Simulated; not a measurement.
## Which settings matter for the resistivity of LaPb3 (Pm-3m)

Wanted: the sensitivity of the electron–phonon results for LaPb3 (Pm-3m) to each numerical setting, wrong inputs included.

Program: an electronic-structure code. Level of theory: DFT PBEsol, scalar-relativistic, plane waves, PAW. Results are calculated unless marked as measured.

### Step 1. The structure

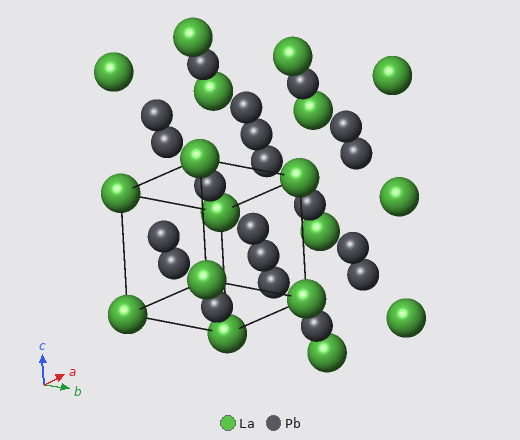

The cell as given, from a free direction (lanthanum green, lead dark grey). 1×2×2 cells are drawn. Some periodic images of atoms are drawn too.

### Step 2. Relaxation

The structure is brought to rest under this functional.

Contents of input.yaml:

```yaml
crystal:
  lattice:
    - [4.893, 0.0, 0.0]
    - [0.0, 4.893, 0.0]
    - [0.0, 0.0, 4.893]
  atoms:
    - { symbol: La, position: [0.0, 0.0, 0.0] }
    - { symbol: Pb, position: [0.0, 0.5, 0.5] }
    - { symbol: Pb, position: [0.5, 0.0, 0.5] }
    - { symbol: Pb, position: [0.5, 0.5, 0.0] }
kpoints:
  mp_grid: { grid: [6, 6, 6] }
hamiltonian:
  xc: pbesol
scf:
  occupations: { method: gaussian, width: 0.1 }
output:
  forces: true
  stress: true
  eigenvalues: true
relax:
  adjacent_minimum: "off"
  f_tol: 0.005
  max_steps: 80
  cell: { stress_tol: 0.05 }
```

Command:

```bash
dft run input.yaml --threads 8 --pin off --max-ram 16384MiB --backend cpu --events-out ev --progress --plain --runs-dir out
```

Numbers of over 12 decimals in the logs are rounded to 6 here.

Output:

```text
[the first part of the log is left out]
  E_aug_tail   = 0.000135  (compensation charges beyond the density's cutoff)
  E_ewald      = -4771.700673
  E_core_change = 0.355859  (= ΣΔE_core)
  E_smearing   = -0.008895  (= −TS)
  E_closure    = -0.000000  (closes the sum)
  Σ components = -41428.051606   (vs F -41428.051606, Δ=0.00e0)
--- Forces (eV/Å), atoms counted from 1 ---
  atom   1  La    -0.00000000     0.00000000     0.00000000
  atom   2  Pb     0.00000000     0.00000000    -0.00000000
  atom   3  Pb     0.00000000    -0.00000000    -0.00000000
  atom   4  Pb     0.00000000     0.00000000    -0.00000000
  max |Σ_I F_I| component: 4.18e-29 eV/Å
--- Stress (GPa, compression-positive) ---
       -0.002666       0.000000       0.000000
        0.000000      -0.002666      -0.000000
        0.000000      -0.000000      -0.002666
  P = ⅓ Tr σ = -0.0027 GPa (-0.027 kbar)
--- Band table (eV; the first three rows and the last of 20) ---
  k-point 0: bands = ["-20.6963", "-4.8087", "-4.8087", "-4.8087", "-4.7942", "-4.6381", "-4.6381", "-4.5465", "-4.5465", "-4.5465", "-4.4873", "-4.4873", "-4.4498", "-4.4498", "-4.4498", "-4.3432", "-4.3316", "-4.3316", "-4.3316", "0.9932", "5.3699", "5.3699", "9.8038", "9.8038", "9.8038", "13.0144", "13.0144", "13.0144", "13.7967", "13.7967", "13.9505", "13.9505"]
  k-point 1: bands = ["-20.6954", "-4.8241", "-4.8127", "-4.8127", "-4.8034", "-4.6658", "-4.6542", "-4.6542", "-4.6193", "-4.5518", "-4.5305", "-4.4869", "-4.3784", "-4.3749", "-4.3749", "-4.3585", "-4.3315", "-4.2886", "-4.2886", "1.2062", "4.8964", "5.4350", "9.8212", "9.8212", "10.1913", "11.9618", "12.6048", "12.6048", "13.8943", "13.9485", "13.9756", "14.0156"]
  k-point 2: bands = ["-20.6935", "-4.9201", "-4.8744", "-4.8744", "-4.7922", "-4.6519", "-4.6480", "-4.6480", "-4.5720", "-4.5631", "-4.5569", "-4.4868", "-4.4505", "-4.4505", "-4.3982", "-4.3315", "-4.3263", "-4.1448", "-4.1448", "1.7924", "3.8939", "5.5800", "9.8091", "9.8091", "10.8663", "11.1245", "12.3196", "12.3196", "13.7930", "13.9470", "13.9936", "14.0337"]
  k-point 19: bands = ["-20.6881", "-4.7099", "-4.7099", "-4.7099", "-4.6810", "-4.6573", "-4.6573", "-4.6573", "-4.5270", "-4.5270", "-4.5270", "-4.5222", "-4.5222", "-4.5222", "-4.5046", "-4.5046", "-4.3526", "-4.3526", "-4.3526", "3.8200", "3.8200", "3.8200", "7.7514", "9.6203", "9.6203", "9.6203", "13.8405", "13.8405", "13.8405", "13.9519", "13.9519", "13.9519"]
--- Relaxed structure (3 steps of the walk, 3 accepted, 1 SCFs on fresh bases) ---
  F+E_penalty+E_count = -41428.05160586 eV   max|allowed force component| = 2.741e-29 eV/Å   (the final SCF, on the basis selected at the relaxed cell)
  cell:  # Å, volume = 116.2905 Å³
    - [4.881066, 0, 0]
    - [0, 4.881066, 0]
    - [0, 0, 4.881066]
  atoms:
    - { symbol: La, position: [0, 0, 0] }
    - { symbol: Pb, position: [0, 0.5, 0.5] }
    - { symbol: Pb, position: [0.5, 0, 0.5] }
    - { symbol: Pb, position: [0.5, 0.5, 0] }
```

The job ended after 3.4 s (8 threads of Arm Neoverse V1, shared host; peak memory 0.59 GiB).

The steps of the relaxation:

```
step  energy less that of the first step (eV)  largest force component (eV/Å)  pressure (GPa)  volume (Å³)
   1                                   0.0000                          0.0000           -0.40       117.15
   2                                  -0.0010                          0.0000            0.18       115.91
   3                                  -0.0012                          0.0000            0.00       116.29
   4                                  -0.0011                          0.0000            0.00       116.29
```

The log counts 1 steps on a newly chosen plane-wave basis, not all of them marked here; energy and pressure can jump at such steps.

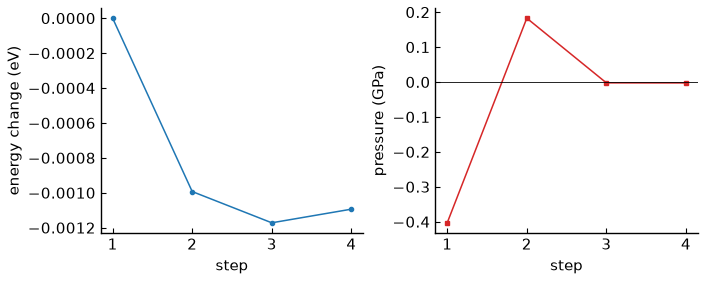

Energy and pressure along the relaxation.

```
conventional cell, symmetrised  before  after  change
                         a (Å)   4.893  4.881  -0.2 %
                         b (Å)   4.893  4.881  -0.2 %
                         c (Å)   4.893  4.881  -0.2 %
              volume (Å³/atom)   29.29  29.07  -0.7 %
```

Final coordinates:

```xyz
4
Lattice="4.8811 0.0000 0.0000 0.0000 4.8811 0.0000 0.0000 0.0000 4.8811" Properties=species:S:1:pos:R:3 pbc="T T T"
La    0.0000    0.0000    0.0000
Pb    0.0000    2.4405    2.4405
Pb    2.4405    0.0000    2.4405
Pb    2.4405    2.4405    0.0000
```

Numbers from this step:

- pressure: -0.002666 GPa
- volume per atom: 29.07 Å³
- metallic on mesh: yes
- gap on the k-mesh: 0 eV

The largest force is now zero by symmetry and the largest stress component 0.0027 GPa, small enough for phonons.

### Step 3. Electron–phonon run: k mesh 6×6×6

The k mesh carries the ground state and the response; it alone departs from the middle rung (q 2×2×2, k 4×4×4, scattering 8×8×8, Methfessel–Paxton 0.2 eV or Gaussian 0.15 eV for a magnet, default cutoff).

Contents of input.yaml:

```yaml
crystal:
  lattice:
    - [4.8810664998, 0.0, 0.0]
    - [0.0, 4.8810664998, 0.0]
    - [0.0, 0.0, 4.8810664998]
  atoms:
    - { symbol: La, position: [0.0, 0.0, 0.0] }
    - { symbol: Pb, position: [0.0, 0.5, 0.5] }
    - { symbol: Pb, position: [0.5, 0.0, 0.5] }
    - { symbol: Pb, position: [0.5, 0.5, 0.0] }
kpoints:
  mp_grid: { grid: [6, 6, 6] }
hamiltonian:
  xc: pbesol
scf:
  occupations: { method: methfessel_paxton, width: 0.2 }
output:
  eigenvalues: true
phonons:
  method: dfpt
  qmesh: [2, 2, 2]
  temperatures: { t_max: 1000, t_step: 50 }
  qpath:
    path:
      - [[0.0, 0.0, 0.0], [0.0, 0.5, 0.0], [0.5, 0.5, 0.0], [0.0, 0.0, 0.0], [0.5, 0.5, 0.5], [0.0, 0.5, 0.0]]
      - [[0.5, 0.5, 0.5], [0.5, 0.5, 0.0]]
    npoints: 10
  electrical_resistivity:
    mesh: [8, 8, 8]
    temperatures: [20.0, 50.0, 80.0, 100.0, 150.0, 200.0, 273.0, 300.0, 400.0, 500.0, 600.0, 800.0]
  superconductivity: { mesh: [8, 8, 8], eliashberg_equations: false }
  electron_occupations: "off"
```

Output:

```text
[...]
Crystal: 4 atoms, lattice volume = 116.290 Å³
Basis set: ecut = 420 eV, 2301 PW (Γ), exchange–correlation on 72×72×72 points (8 copies of the dense FFT grid, shifted against one another)
Bands: 32, of which v1, the nominal top of the filled ones, is band 27 counted from 1 (26 counted from 0)
Symmetry: 48 space group operations
k-points: 20 of 216
[...]
SCF iter   1: F=—  HF=-41428.049846 eV  |F-HF|=—  |Δ(HF+E_count)|=         —  Δρ=3.58e-3  dr2=3.22e-2  ethr=1.77e-3  ⟨swp⟩=5.5  Hψ=2516  notcnv=0
[...]
SCF iter   8: F=-41428.044442 eV  HF=-41428.044442 eV  |F-HF|=2.91e-11  |Δ(HF+E_count)|=  4.37e-11  S|Δr|=    0.00e0  Δρ=7.52e-8  dr2=7.33e-12  ethr=1.00e-12  ⟨swp⟩=10.1  Hψ=4006  notcnv=0
SCF 1 converged in 8 iterations: F = -41428.044442 eV  dr2 = 7.33e-12
[...]
phonons: the bands overlap, so this run is a metal and interpolates without the dipole-dipole term. If the crystal is really an insulator or semiconductor, its LO-TO splitting is missing
NSCF: frozen V_eff on 20 k-points
WARN: eigensolver did not converge in 4 slots of this pass, the one above among them; of largest residual over every band (k=6): 1 band(s) unlocked (lowest unlocked band 31, counted from 0; max residual 1.09e-3 eV among the unlocked bands, 1.09e-3 eV over every band); of lowest unlocked band (k=5): band 31
[...]
DFPT response loops at q = (0, 0, 0) (fractional): preconditioner auto → Kerker (q_TF=auto, 2.393 Å⁻¹) (partly filled bands, converged f_vac=0.000); β = 1.00, the filter's whole step (`scf.mixing.beta` (0.50) is not read by the response loops under this deck's `scf.mixing.preconditioner`; to damp them name `kerker` or `kerker_dos`, under which they read `scf.mixing.beta`, and type it under 1.00, their step now; both keys bind the ground state too); Broyden in place of MSR1
[...]
SCF iter   1: F=—  HF=-41428.049846 eV  |F-HF|=—  |Δ(HF+E_count)|=         —  Δρ=3.58e-3  dr2=3.22e-2  ethr=1.77e-3  ⟨swp⟩=5.5  Hψ=2516  notcnv=0
[...]
SCF iter   8: F=-41428.044442 eV  HF=-41428.044442 eV  |F-HF|=2.18e-11  |Δ(HF+E_count)|=  3.64e-11  S|Δr|=    0.00e0  Δρ=7.53e-8  dr2=7.34e-12  ethr=1.00e-12  ⟨swp⟩=4.0  Hψ=2198  notcnv=0
SCF 2 converged in 8 iterations: F = -41428.044442 eV  dr2 = 7.34e-12
[...]
SCF converged after 8 iterations
Stability not checked: this state was not tested for a lower state beside it, because cold or Methfessel-Paxton smearing, or corrected tetrahedra, fill the levels in a way that the test cannot read (fill_not_monotonic; see scf.lower_state_search)
Free energy (F): -41428.044442 eV
[...]
Internal energy: -41428.051220 eV  (E = F + TS)
E sigma→0 (E₀):  -41428.046136 eV
Entropy (-TS):   0.006778 eV (1.694 meV/atom)
Fermi energy:    12.273748 eV
[...]
--- Band table (eV; the first three rows and the last of 20) ---
  k-point 0: bands = [... 23 lower, 9.8038, 9.8038, 13.0128, 13.0128, 13.0128, 13.7962, 13.7962, 13.9496, ... 1 higher]
  k-point 1: bands = [... 23 lower, 9.8213, 10.1913, 11.9617, 12.6041, 12.6041, 13.8931, 13.9457, 13.9732, ... 1 higher]
  k-point 2: bands = [... 23 lower, 9.8091, 10.8664, 11.1246, 12.3193, 12.3193, 13.7909, 13.9431, 13.9923, ... 1 higher]
  k-point 19: bands = [... 23 lower, 9.6207, 9.6207, 9.6207, 13.8366, 13.8366, 13.8366, 13.9478, 13.9478, ... 1 higher]
--- Phonons (Γ-DFPT): 3 representative perturbations + reference (Σ response iterations 12) ---
  ASR residual: 3.497e-5 → 0.000e0 eV/Å²; symmetrization residual: 1.119e-7 eV/Å²
  ASR residual per site (eV/Å²): 3.50e-5 2.75e-5 2.75e-5 2.75e-5
  Γ frequencies (cm⁻¹): 0.00 0.00 0.00 59.88 59.88 59.88 69.33 69.33 69.33 119.15 119.15 119.15
--- Phonons (arbitrary-q DFPT): 4 irreducible q on the 2×2×2 mesh ---
  q = [0.0000, 0.0000, 0.0000] (star 1, of the zone-centre solve; hermiticity 4.47e-8, symmetrization 8.04e-12): -0.00 -0.00 0.00 59.88 59.88 59.88 69.33 69.33 69.33 119.15 119.15 119.15
  q = [0.0000, 0.0000, -0.5000] (star 3, 7 solved perturbations in 400 linear systems a pass and spin channel, the states on 64 of 216 k-point pairs; hermiticity 3.49e-8, symmetrization 1.13e-11): 44.55 44.55 52.18 52.18 65.72 73.86 75.36 75.36 78.63 86.45 102.79 102.79
[...]
sum rule: each row above includes the acoustic sum rule's correction from the zone centre's row sums; it moved no ω² by more than (0.26 cm⁻¹)²
  mesh force constants: q→R imaginary residual 2.12e-17; ASR residual 3.497e-5 → 0.000e0 eV/Å²; symmetrization residual 3.553e-15 eV/Å²
  interpolated dispersion: 62 rows × 12 modes
  density of states and harmonic sums: on the 14×14×14 q-mesh, interpolated from the force constants of a 2×2×2 supercell (no non-analytic term)
  largest difference from the sums on the solved wave vectors: F 1.14e-1 eV, S 1.46e-4 and C_V 3.22e-5 eV/K
  zero-point energy: 0.052477 eV/cell   skipped modes (ω ≤ 0): 3   left out of the sums: 9.11e-5 of the cell's modes: C_V's classical limit lies that fraction below 3 k_B per atom; for a crystal, a wire or a layer, F and S can be off by more, and a phonons.interpolated_qmesh denser along its periods is the remedy for the sampling
--- Electrical resistivity: potentials and phonons of a 2×2×2 supercell ---
  scattering by harmonic phonons alone, with no dipole-dipole term; scattering by other electrons, impurities, surfaces and spin disorder is left out, and so is spin–orbit coupling
  the resistivity is that of a variational response, whose dependence on the energy is improved iteratively
  at the Fermi level of each mesh (of a tensor a third of its trace):
           mesh   spin    states/(eV spin)  plasma energy (eV)         λ      λ_tr    ħω_log (meV)
          8×8×8                     1.0944              6.3878    0.5427    0.5364           7.624
          4×4×4                     1.2666              6.2847    0.5669    0.5545           7.990
  resistivity on the deck's mesh, µΩ·cm:
     T (K)       trace/3  mesh converged            xx            yy            zz    lowest order   relaxation time
     20.00     2.1613e-1              no     2.1613e-1     2.1613e-1     2.1613e-1       2.9173e-1         2.1611e-1
     50.00      1.8990e0              no      1.8991e0      1.8990e0      1.8990e0        1.9934e0          1.8691e0
     80.00      3.7268e0              no      3.7268e0      3.7268e0      3.7268e0        3.8044e0          3.6915e0
    100.00      4.9175e0              no      4.9175e0      4.9174e0      4.9174e0        5.0152e0          4.8799e0
    150.00      7.9287e0              no      7.9287e0      7.9287e0      7.9287e0        8.1566e0          7.8838e0
    200.00      1.1026e1              no      1.1026e1      1.1026e1      1.1026e1        1.1423e1          1.0973e1
    273.00      1.5625e1              no      1.5625e1      1.5625e1      1.5625e1        1.6234e1          1.5561e1
    300.00      1.7329e1              no      1.7329e1      1.7329e1      1.7329e1        1.8005e1          1.7261e1
    400.00      2.3720e1             yes      2.3720e1      2.3720e1      2.3720e1        2.4532e1          2.3638e1
    500.00      3.0060e1             yes      3.0061e1      3.0060e1      3.0060e1        3.1069e1          2.9972e1
    600.00      3.6513e1              no      3.6513e1      3.6513e1      3.6513e1        3.7679e1          3.6419e1
    800.00      4.9762e1              no      4.9762e1      4.9762e1      4.9762e1        5.1215e1          4.9676e1
  mean free path at 20 K (of a tensor a third of its trace): 671 nm by what each carries, 539 by the Fermi surface alone
  Hall coefficient in a weak field at 20 K (a third of the trace): 6.802e-11 m³/C (how far it moves between the two finest meshes is not known); by each state's relaxation time: 6.670e-11 m³/C; by a constant relaxation time: 3.417e-11 m³/C
[...]
the resistivity times a path that all electrons share, by the Fermi surface of the deck's mesh alone (a third of the trace): 1.164e-15 Ω·m²
  not converged in the mesh (λ; λ_tr; the resistivity at 20 K by 2.58 %; the resistivity at 50 K by 5.88 %; the resistivity at 80 K by 7.26 %; the resistivity at 100 K by 8.47 %; the resistivity at 150 K by 9.00 %; the resistivity at 200 K by 7.55 %; the resistivity at 273 K by 4.94 %; the resistivity at 300 K by 4.03 %; the resistivity at 600 K by 3.34 %; the resistivity at 800 K by 4.88 %): between neighbouring mes [...]
  vibrations of 8 cells: unjudged by the run; compare a larger repeat
  the changes of the potential over all sites missed a rigid shift's by 0.00 % (the site terms' by 0.08 %)
  between the force constants' wavevectors the phonons are obtained by Fourier interpolation alone: phonons.electron_occupations is off
--- Superconductivity: potentials and phonons of a 2×2×2 supercell ---
  pairing by harmonic phonons, in the closed forms alone; spin fluctuations are left out, and so is spin–orbit coupling
           mesh         λ    ħω_log (meV)  μ* declared at (meV)
          8×8×8    0.5427           7.624                8.655
          4×4×4    0.5669           7.990                8.893
  λ by the species' shares of the modes' patterns: La 0.1261, Pb 0.4166
  transition temperature on the deck's mesh (K), isotropic and anisotropic, restricted to the Fermi surface (FSR) and over the full bandwidth (FBW), and the last with the density of states resolved in a narrower window:
        μ*   McMillan   Allen–Dynes      iso. FSR      iso. FBW    aniso. FSR    aniso. FBW  narrow window
      0.08      1.856         1.906             -             -             -             -              -
      0.10      1.459         1.495             -             -             -             -              -
      0.12      1.109         1.134             -             -             -             -              -
      0.13      0.953         0.973             -             -             -             -              -
      0.14      0.809         0.826             -             -             -             -              -
      0.16      0.561         0.571             -             -             -             -              -
      0.20      0.218         0.221             -             -             -             -              -
  not judged without the Eliashberg equations: between neighbouring meshes, the two finest first, λ moves by 4.46 %
  vibrations of 8 cells: unjudged by the run; compare a larger repeat
[...]
```

Wall time 2 min (8 threads); peak memory 1.6 GiB; 14 min of CPU time.

This step gave:

```yaml
zero_point_energy: 0.05248 eV/cell
share_of_imaginary_modes_in_the_plain_interpolation_between_solved_wavevectors: 0
highest_frequency_solved_or_plainly_interpolated: 119.2 cm⁻¹
debye_temperature_second_moment: 138 K
resistivity_at_300_k: 17.33 μΩ cm
coupling_constant_lambda: 0.5427
density_of_states_at_the_fermi_level: 1.094 states/eV a spin and cell
log_mean_phonon_energy_omega_log: 7.624 meV
transport_coupling_constant_lambda_tr: 0.5364, 0.5364, 0.5364 (xx, yy, zz)
drude_plasma_energy: 6.388, 6.388, 6.388 eV (xx, yy, zz)
resistivity_times_mean_free_path: 11.64, 11.64, 11.64 × 10⁻¹⁶ Ω m² (xx, yy, zz)
second_moment_phonon_energy_omega: 8.655 meV
```

Solved on the 2×2×2 mesh alone; all other wavevectors are interpolated. The phonon branches at the labelled points (cm⁻¹):

```
    point  branch 1  branch 2  branch 3  branch 4  branch 9  branch 10  branch 11  branch 12
        Γ         0         0         0        60        69        119        119        119
        X        45        45        52        52        79         86        103        103
        M        42        50        50        59        79         89        111        111
        Γ         0         0         0        60        69        119        119        119
        R        38        38        51        51        65        119        119        119
        X        45        45        52        52        79         86        103        103
jump to R        38        38        51        51        65        119        119        119
        M        42        50        50        59        79         89        111        111
```

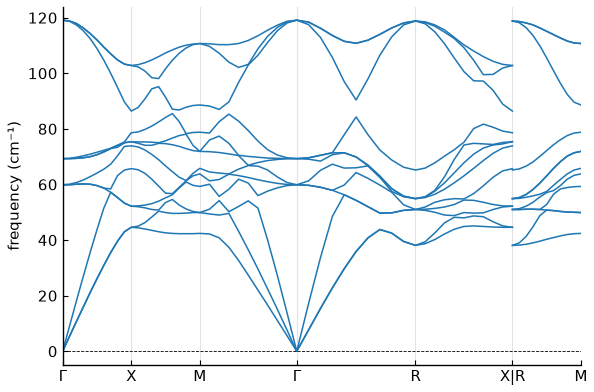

Phonon branches along the path.

The Eliashberg function α²F has structure finer than the step of the table below, so its rows give means over 1 meV, whole bins alone (the curve runs from 0.058 to 14.7 meV). Peaks (meV: height): α²F 5.1: 0.274, 6.4: 0.443, 7.7: 0.432, 8.3: 0.325, 8.8: 0.538, 10.1: 0.205, 13.7: 0.529; α²F tr 5.1: 0.289, 6.4: 0.488, 7.4: 0.424, 7.7: 0.419, 8.3: 0.309, 8.8: 0.480, 13.7: 0.459.

The Eliashberg function α²F by phonon energy; means over each step:

```
phonon energy (meV)      α²F   α²F tr
                  1   2.9e-4   2.6e-4
                  2  0.00585  0.00506
                  3   0.0179   0.0157
                  4   0.0396   0.0398
                  5    0.146    0.156
                  6    0.209    0.240
                  7    0.314    0.325
                  8    0.284    0.277
                  9    0.386    0.374
                 10    0.148    0.150
                 11   0.0346   0.0296
                 12    0.141    0.114
                 13    0.234    0.197
                 14    0.253    0.211
```

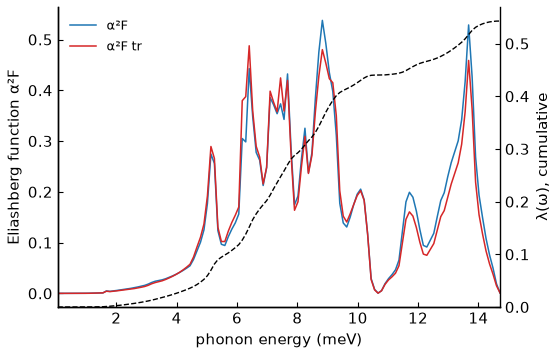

Eliashberg function α²F against phonon energy. The dashed line is the running λ.

Phonon-limited, linearised Boltzmann equation on a 8x8x8 mesh. Resistivity, along x against temperature:

```
temperature (K)  resistivity, along x (μΩ cm)
             20                         0.216
             50                          1.90
             80                          3.73
            100                          4.92
            150                          7.93
            200                          11.0
            273                          15.6
            300                          17.3
            400                          23.7
            500                          30.1
            600                          36.5
            800                          49.8
```

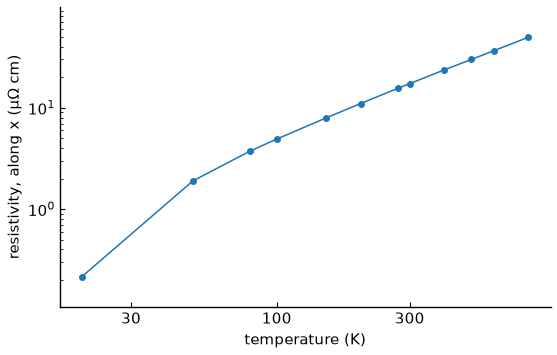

Resistivity, along x against temperature.

(Part 1 of 7 ends here.)

[Logs are printed without paths, hosts, clocks, repeated set-up lines and the standing remarks that a program may print on its own settings, such as how far it seeks lower states.]

[Hosts, paths, dates, database ids (printed as entryN), source tags and the programs' standing remarks are cut or masked in the printed files.]
